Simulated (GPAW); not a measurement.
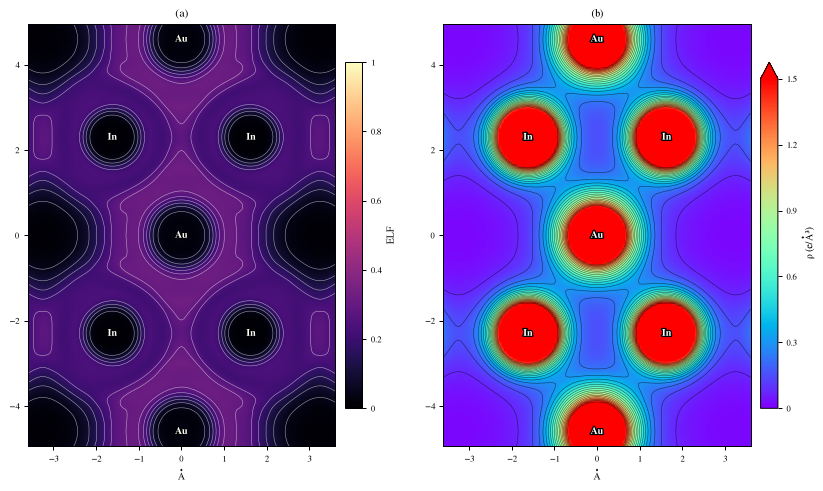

In2Au. (a) ELF; (b) valence charge density (pseudo) on the (101) plane of the conventional cell.

Space group Fm-3m.

Method: Kohn-Sham DFT of a periodic cell, PBEsol, PAW data sets made by gpaw-setup for the functional in GPAW 26.7.0.

The density is the valence pseudo-density of a PAW calculation; it isn't the true density close to the nuclei.

> Read the bonding off the picture.

The section cuts through Au and In sites.
In–Au (2.82 Å): the density is about 0.31 e/Å³ at the midpoint; the ELF is about 0.30 at the midpoint: no localised pair shows between them.
Between the atoms the lowest density in this plane is 0.01 e/Å³.

Cost: the PBEsol single point behind this (3 atoms in its input) took 34 s on one thread of Arm Neoverse V2. The host was shared with other jobs, which can slow a run.
